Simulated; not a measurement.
**FePt$_{3}$: single-point calculation (part 1 of 2)**

- system: FePt$_{3}$ (interface cell, 16 atoms in the cell)
- method: DFT PBE, scalar-relativistic, plane waves, PAW, spin-polarised

The structure derives from an entry of the Crystallography Open Database. It belongs to a series of runs on one base structure; here: antiphase boundary on (1 1 0), shift by [0.5, 0.5, 0] of the cube, relaxed, on a denser mesh. Figures and captions count atoms from 1; the log counts them from 0 in places.

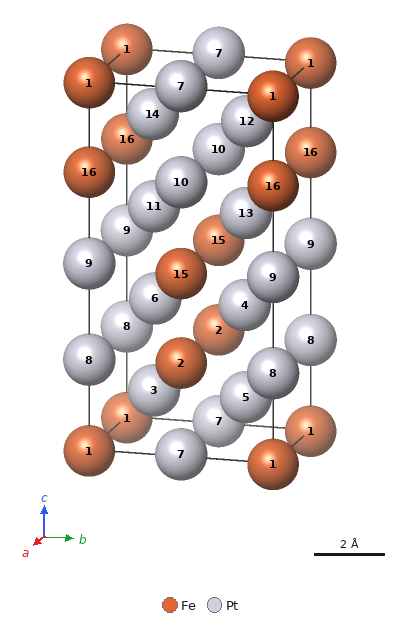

Figure 1. The structure as given in the input (spheres-only view of the cell of the calculation, seen slightly off an axis; atoms are numbered from 1 in the order of the input). An atom can appear more than once, as a periodic image.

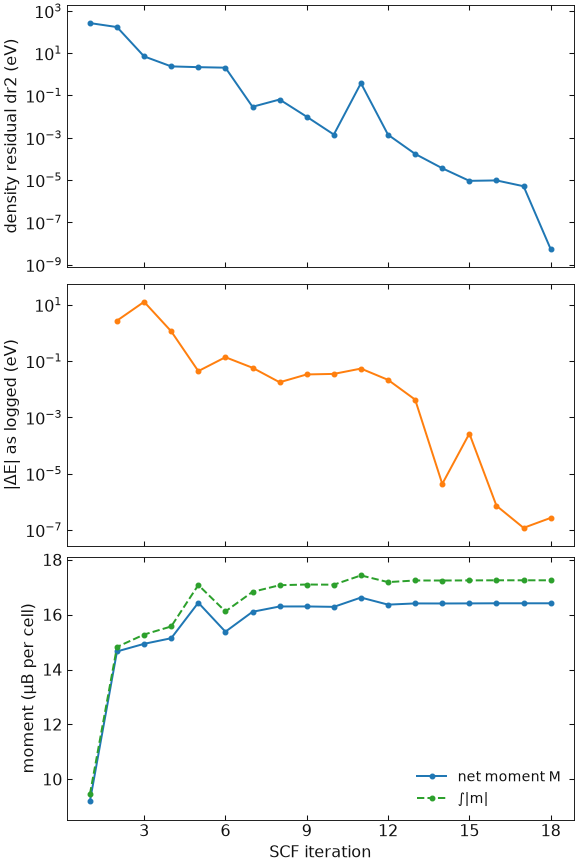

Figure 2. Convergence of the self-consistent field: density residual dr2, size of the energy change and magnetic moment against the SCF iteration. The residual falls unevenly and jumps up by a factor of two or more 2 times on the way down. The net moment goes from 9.2 to 16.4 μB per cell.

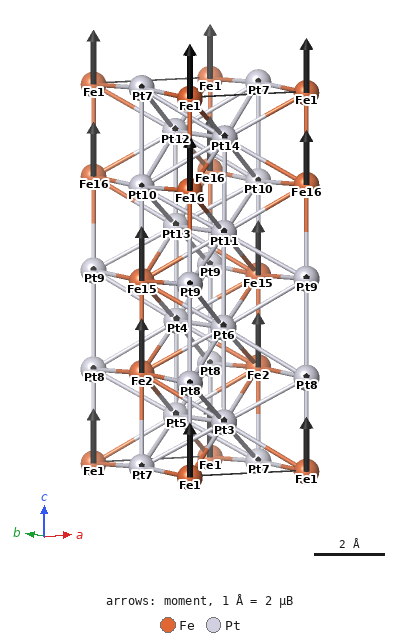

Figure 3. Magnetic moments of the sites as black arrows (ball-and-stick view of the cell of the calculation, seen at an oblique angle; atoms are numbered from 1 in the order of the input); small moments hardly show. The run is collinear, so the axis drawn is arbitrary. Site moments: all 4 Fe atoms (3.20 μB); Pt4, Pt6, Pt12, Pt14 (0.35 μB); Pt3, Pt5, Pt11, Pt13 (0.33 μB); Pt7, Pt8, Pt9, Pt10 (0.28 μB). They are counted near the atoms and needn't add up to the moment of the cell.

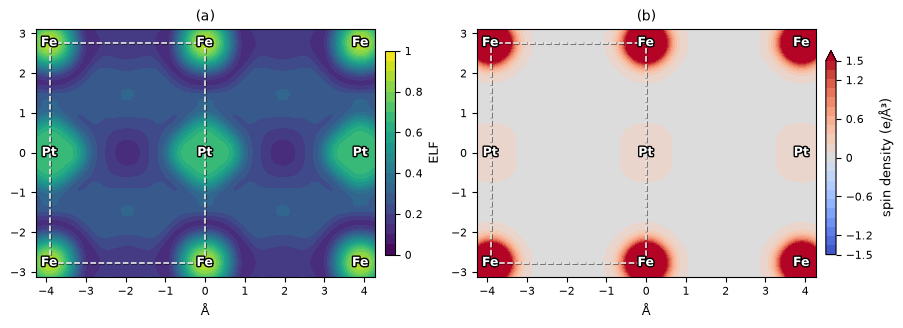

Figure 4. (a) ELF; (b) magnetisation density (up minus down) on the (001) plane of the calculation cell. The section cuts through Fe and Pt sites. Fe–Pt (2.77 Å): the ELF is about 0.30 at the midpoint; no localised pair between them. The strong features right at Fe and Pt lie inside the PAW spheres (semicore, d or f shells) and say nothing about bonding. The cell of the calculation (16 atoms) carries 16.4 μB net. The fields are those of the smooth PAW valence density.

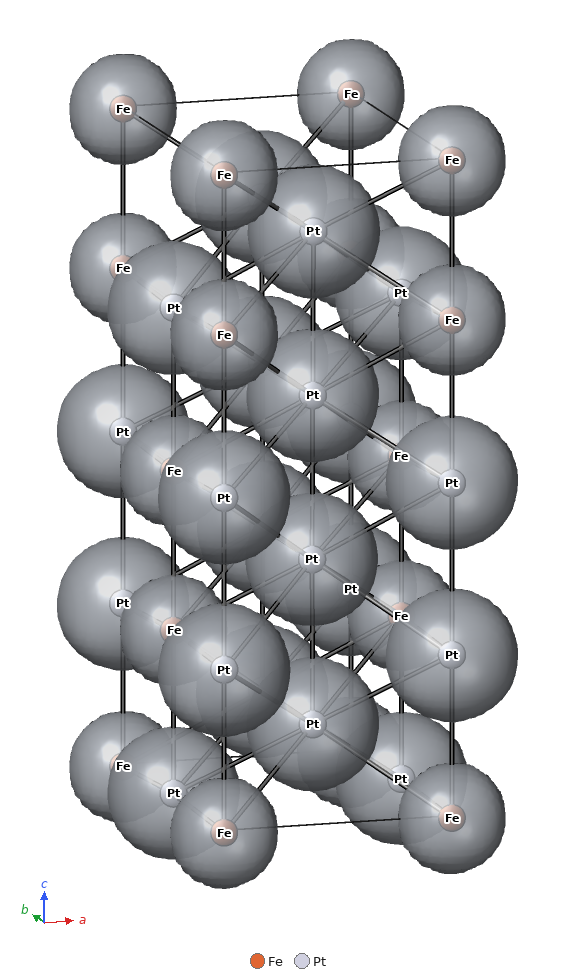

Figure 5. Isosurface of the valence electron density at 0.6 e/Å³ (grey), seen slightly off an axis. Sticks mark near contacts. The outline is the calculation cell. At this value the density breaks into separate islands; it holds about 80 % of the electrons treated as valence (semicore included). It is pinched off along the Fe–Fe (2.68 Å), Pt–Pt (2.69 Å), Fe–Pt (2.73 Å) and Pt–Pt (2.73 Å) contacts. On the grid the lowest density along these lines, outside the cores, is 0.25 e/Å³ (Fe–Fe, 2.68 Å), 0.44 e/Å³ (Pt–Pt, 2.69 Å), 0.3 e/Å³ (Fe–Pt, 2.73 Å) and 0.41 e/Å³ (Pt–Pt, 2.73 Å).

The input and output of the run follow.

The input:
```yaml
crystal:
  lattice:
    - [3.9120742715, 0.0, 0.0]
    - [0.0, 5.5325084918, 0.0]
    - [0.0, 0.0, 11.0156835799]
  atoms:
    - { symbol: Fe, position: [0.0, 0.0, -0.0035224643], spin: 3.53 }
    - { symbol: Fe, position: [0.0, 0.5, 0.2535224643], spin: 3.53 }
    - { symbol: Pt, position: [0.5, 0.25, 0.125], spin: 0.38 }
    - { symbol: Pt, position: [0.5, 0.7432422106, 0.375], spin: 0.4 }
    - { symbol: Pt, position: [0.5, 0.75, 0.125], spin: 0.38 }
    - { symbol: Pt, position: [0.5, 0.2567577894, 0.375], spin: 0.4 }
    - { symbol: Pt, position: [0.0, 0.5, 0.0055951407], spin: 0.32 }
    - { symbol: Pt, position: [0.0, 0.0, 0.2444048593], spin: 0.32 }
    - { symbol: Pt, position: [0.0, 1.0, 0.5055951407], spin: 0.32 }
    - { symbol: Pt, position: [0.0, 0.5, 0.7444048593], spin: 0.32 }
    - { symbol: Pt, position: [0.5, 0.25, 0.625], spin: 0.38 }
    - { symbol: Pt, position: [0.5, 0.7567577894, 0.875], spin: 0.4 }
    - { symbol: Pt, position: [0.5, 0.75, 0.625], spin: 0.38 }
    - { symbol: Pt, position: [0.5, 0.2432422106, 0.875], spin: 0.4 }
    - { symbol: Fe, position: [0.0, 0.5, 0.4964775357], spin: 3.53 }
    - { symbol: Fe, position: [0.0, 0.0, 0.7535224643], spin: 3.53 }
basis:
  ecutwfc: 420
kpoints:
  mp_grid: { grid: [16, 9, 6] }
hamiltonian:
  xc: pbe
scf:
  occupations: { method: gaussian, width: 0.1 }
  lower_state_search: "off"
output:
  forces: true
  stress: true
  eigenvalues: true
  populations: true
  write_density: true
  write_potential: true
  elf: true
  volumetric_format: npy
magnetization:
  spin_polarized: true
```

Launched with:
```bash
dft run input.yaml --threads 4 --pin off --max-ram 11264MiB --backend cpu --events-out ev --progress --plain --runs-dir out
```

The program's output:
```
Engine: dft, x86_64-unknown-linux-gnu
Pseudopotentials: kind: paw
Pseudopotential: Fe, paw, valence charge 16, recommended cutoff 420 eV (normal), Fe.paw
Pseudopotential: Pt, paw, valence charge 18, recommended cutoff 420 eV (normal), Pt.paw
Functional definition: PBE
  parameter kappa = 0.804
  parameter beta = 0.06672455060314922
  exchange = pbe_x(kappa = kappa, mu = beta*pi^2/3)
  correlation = pbe_c(beta = beta)
Crystal: 16 atoms, lattice volume = 238.419 Å³
Basis set: ecut = 420 eV, 4711 PW (Γ), exchange–correlation on 54×80×150 points (8 copies of the dense FFT grid, shifted against one another)
Bands: 180, of which v1, the nominal top of the filled ones, is band 140 counted from 1 (139 counted from 0)
Symmetry: 16 space group operations
Space group: Cmmm (ITA 65), of the structure as read, at distance tolerance 6.2e-5 Å
Magnetic group: BNS 65.481 (UNI 579), of the structure as read, at distance tolerance 6.2e-5 Å
k-points: 180 of 864
Non-local potential: Fe, projectors of the file, l = 0: 3, l = 1: 2, l = 2: 3, l = 3: 1
Non-local potential: Pt, projectors of the file, l = 0: 3, l = 1: 2, l = 2: 2, l = 3: 1
PAW form: soft (Blöchl's): semilocal exchange-correlation on the pseudo side does not see the compensation charge
PAW one-centre angular grid: Fe, 590 points (default); XC on 64 Gauss nodes
PAW one-centre angular grid: Pt, 590 points (default); XC on 64 Gauss nodes
Initial density: superposition of atomic densities (chi_scale 0.1, normalization cell)
Starting moments: Σ|m| = 18.52 μB on 16 of 16 sites
Initial wavefunctions: pseudopotential atomic-orbital guess
Functional: x = pbe(κ = 0.804, μ = 0.2195149727645171), c = pbe(β = 0.06672455060314922)
SCF iter   1: F=—  HF=-168217.469966 eV  |F-HF|=—  |Δ(HF+E_count)|=         —  Δρ=2.24e-1 (↑7.77e-2 ↓2.24e-1)  dr2=2.64e2  dr2_m=2.21e1  M=9.193 μB ∫|m|=9.453 μB  β_m=0.30  ethr=3.10e-3  ⟨swp⟩=4.9  Hψ=196807  notcnv=0  defer=3249
preconditioner: auto → Kerker (q_TF=auto, 2.802 Å⁻¹)  [metal: Δε(μ)=0.001 eV  Ē_g=9.002 eV  σ=0.100 eV  W_gap=0.01  n_scr=86 (ndim 8)  ℏωp=29.6 eV  f_vac=0.000  D(μ)=17.09/eV (n_scr^D=194)]
spin=Collinear: Kerker preconditioning applied to the charge; magnetization (m = ρ↑ − ρ↓) channel mixes plain (no charge-response kernel on spin).
SCF iter   2: F=—  HF=-168214.769169 eV  |F-HF|=—  |Δ(HF+E_count)|=    2.70e0  Δρ=1.45e-1 (↑1.32e-1 ↓1.45e-1)  dr2=1.71e2  dr2_m=7.99e-1  M=14.661 μB ∫|m|=14.825 μB  β_m=0.30  ethr=3.10e-3  ⟨swp⟩=3.6  Hψ=130390  notcnv=0  defer=9669
SCF iter   3: F=—  HF=-168202.146416 eV  |F-HF|=—  |Δ(HF+E_count)|=    1.26e1  Δρ=3.36e-2 (↑2.34e-2 ↓3.36e-2)  dr2=7.01e0  dr2_m=3.22e-1  M=14.938 μB ∫|m|=15.277 μB  β_m=0.30  ethr=3.10e-3  ⟨swp⟩=2.9  Hψ=129441  notcnv=0  defer=9084
SCF iter   4: F=—  HF=-168201.019002 eV  |F-HF|=—  |Δ(HF+E_count)|=    1.13e0  Δρ=2.84e-2 (↑2.84e-2 ↓1.02e-2)  dr2=2.36e0  dr2_m=4.03e-1  M=15.143 μB ∫|m|=15.572 μB  β_m=1.00  ethr=2.50e-3  ⟨swp⟩=2.2  Hψ=116162  notcnv=0  defer=9157
SCF iter   5: F=—  HF=-168200.975449 eV  |F-HF|=—  |Δ(HF+E_count)|=   4.36e-2  Δρ=3.16e-2 (↑8.56e-3 ↓3.16e-2)  dr2=2.17e0  dr2_m=7.41e-1  M=16.437 μB ∫|m|=17.082 μB  β_m=0.30  ethr=8.43e-4  ⟨swp⟩=2.3  Hψ=93263  notcnv=0  defer=9161
SCF iter   6: F=—  HF=-168201.111448 eV  |F-HF|=—  |Δ(HF+E_count)|=   1.36e-1  Δρ=1.29e-2 (↑1.27e-2 ↓1.29e-2)  dr2=2.05e0  dr2_m=5.34e-3  M=15.380 μB ∫|m|=16.119 μB  β_m=0.30  ethr=7.74e-4  ⟨swp⟩=2.1  Hψ=77443  notcnv=0  defer=9146
SCF iter   7: F=—  HF=-168201.054114 eV  |F-HF|=—  |Δ(HF+E_count)|=   5.73e-2  Δρ=1.08e-2 (↑8.34e-3 ↓1.08e-2)  dr2=2.90e-2  dr2_m=1.98e-1  M=16.106 μB ∫|m|=16.832 μB  β_m=1.00  ethr=7.34e-4  ⟨swp⟩=2.1  Hψ=63616  notcnv=0  defer=9155
SCF iter   8: F=—  HF=-168201.036584 eV  |F-HF|=—  |Δ(HF+E_count)|=   1.75e-2  Δρ=4.06e-3 (↑1.39e-3 ↓4.06e-3)  dr2=6.40e-2  dr2_m=1.15e-2  M=16.300 μB ∫|m|=17.075 μB  β_m=1.00  ethr=1.04e-5  ⟨swp⟩=2.0  Hψ=105948  notcnv=0  defer=9149
SCF iter   9: F=—  HF=-168201.069741 eV  |F-HF|=—  |Δ(HF+E_count)|=   3.32e-2  Δρ=8.69e-4 (↑8.69e-4 ↓6.98e-4)  dr2=9.82e-3  dr2_m=1.28e-4  M=16.301 μB ∫|m|=17.100 μB  β_m=0.30  ethr=1.04e-5  ⟨swp⟩=1.5  Hψ=65350  notcnv=0  defer=9148
Mixer restart at iter 9: flushing history
spin-set hold released at iteration 9 (site moments contracting): the magnetisation degrees of freedom join the quasi-Newton model from the next iteration; the mixer history was flushed
SCF iter  10: F=—  HF=-168201.104397 eV  |F-HF|=—  |Δ(HF+E_count)|=   3.47e-2  Δρ=6.77e-4 (↑6.38e-4 ↓6.77e-4)  dr2=1.41e-3  dr2_m=2.08e-4  M=16.286 μB ∫|m|=17.094 μB  β_m=0.59  ethr=3.51e-6  ⟨swp⟩=2.0  Hψ=84304  notcnv=0  defer=9146
SCF iter  11: F=—  HF=-168201.157989 eV  |F-HF|=—  |Δ(HF+E_count)|=   5.36e-2  Δρ=9.49e-3 (↑2.16e-3 ↓9.49e-3)  dr2=3.79e-1  dr2_m=3.70e-2  M=16.625 μB ∫|m|=17.432 μB  β_m=0.24  ethr=5.02e-7  ⟨swp⟩=2.9  Hψ=110645  notcnv=0  defer=9146  recentre
SCF iter  12: F=—  HF=-168201.136706 eV  |F-HF|=—  |Δ(HF+E_count)|=   2.13e-2  Δρ=7.73e-4 (↑7.14e-4 ↓7.73e-4)  dr2=1.38e-3  dr2_m=1.04e-3  M=16.367 μB ∫|m|=17.188 μB  β_m=0.60  ethr=5.02e-7  ⟨swp⟩=2.3  Hψ=111243  notcnv=0  defer=9137
SCF iter  13: F=—  HF=-168201.140937 eV  |F-HF|=—  |Δ(HF+E_count)|=   4.23e-3  Δρ=1.58e-4 (↑1.38e-4 ↓1.58e-4)  dr2=1.71e-4  dr2_m=2.65e-5  M=16.411 μB ∫|m|=17.247 μB  β_m=0.60  ethr=4.93e-7  ⟨swp⟩=2.0  Hψ=104912  notcnv=0  defer=9135
SCF iter  14: F=—  HF=-168201.140933 eV  |F-HF|=—  |Δ(HF+E_count)|=   4.29e-6  Δρ=1.25e-4 (↑4.89e-5 ↓1.25e-4)  dr2=3.59e-5  dr2_m=7.82e-6  M=16.409 μB ∫|m|=17.246 μB  β_m=0.80  ethr=6.12e-8  ⟨swp⟩=2.1  Hψ=75262  notcnv=0  defer=9132
SCF iter  15: F=—  HF=-168201.140668 eV  |F-HF|=—  |Δ(HF+E_count)|=   2.64e-4  Δρ=5.69e-5 (↑2.60e-5 ↓5.69e-5)  dr2=9.11e-6  dr2_m=1.97e-6  M=16.412 μB ∫|m|=17.250 μB  β_m=0.90  ethr=1.28e-8  ⟨swp⟩=2.0  Hψ=74167  notcnv=0  defer=9132
SCF iter  16: F=—  HF=-168201.140669 eV  |F-HF|=—  |Δ(HF+E_count)|=   7.19e-7  Δρ=3.97e-5 (↑1.81e-5 ↓3.97e-5)  dr2=9.54e-6  dr2_m=5.33e-7  M=16.416 μB ∫|m|=17.254 μB  β_m=0.94  ethr=3.26e-9  ⟨swp⟩=2.0  Hψ=91243  notcnv=0  defer=9132
SCF iter  17: F=—  HF=-168201.140669 eV  |F-HF|=—  |Δ(HF+E_count)|=   1.18e-7  Δρ=3.15e-5 (↑1.14e-5 ↓3.15e-5)  dr2=5.07e-6  dr2_m=3.24e-7  M=16.416 μB ∫|m|=17.254 μB  β_m=0.81  ethr=3.26e-9  ⟨swp⟩=1.0  Hψ=55660  notcnv=0  defer=9132
SCF iter  18: F=-168201.140669 eV  HF=-168201.140669 eV  |F-HF|=2.68e-9  |Δ(HF+E_count)|=   2.67e-7  Δρ=1.27e-6 (↑1.27e-6 ↓8.14e-7)  dr2=5.38e-9  dr2_m=1.64e-9  M=16.416 μB ∫|m|=17.254 μB  ethr=3.57e-11  ⟨swp⟩=12.3  Hψ=458580  notcnv=0
SCF 1 converged in 18 iterations: F = -168201.140669 eV  dr2 = 5.38e-9
  greatest PAW one-centre occupation: 1.003 electrons in one spin orbital (limit 2), on the Fe atom at site 15 (counted from 0), in its partial waves of l = 1
SCF converged after 18 iterations
Magnetization: 16.4156 μB (148.2078 up, 131.7922 down)
Absolute magnetization: 17.2572 μB (∫|ρ↑−ρ↓|, with the PAW one-centre terms)
Spin contamination: 0.5806 ħ² per cell (⟨S²⟩ above its minimum at these occupations)
Per-site moments (μB) at R_I (Å): [(3.1959403642721256, 1.1039804286531953), (3.195940364272126, 1.1039804286531947), (0.33289939679572483, 1.1273561449582883), (0.35317372666764973, 1.1102351664596808), (0.33289939679572483, 1.127356144958288), (0.3531737266676501, 1.1102351664596808), (0.2792654779651729, 1.1265741908804932), (0.27926547796517354, 1.126574190880493), (0.27926547796517337, 1.1265741908804925), (0.2792654779651737, 1.1265741908804934), (0.33289939679572456, 1.1273561449582883), (0.3531737266676499, 1.1102351664596808), (0.33289939679572456, 1.1273561449582883), (0.3531737266676499, 1.1102351664596808), (3.1959403642721256, 1.1039804286531947), (3.1959403642721274, 1.1039804286531953)]
Free energy (F): -168201.140669 eV
Harris-Foulkes:  -168201.140669 eV  (|F-HF|=2.68e-9)
Internal energy: -168201.061864 eV  (E = F + TS)
E sigma→0 (E₀):  -168201.101266 eV
Entropy (-TS):   -0.078805 eV (-4.925 meV/atom)
Fermi energy:    21.278361 eV
```

The PBE single point behind this (16 atoms in its input) took 7.6 min of wall time on 4 threads of Intel Xeon Platinum 8259CL (Skylake/Cascade Lake), with a peak memory of 8 GiB. The host was shared, and the program was a development build.
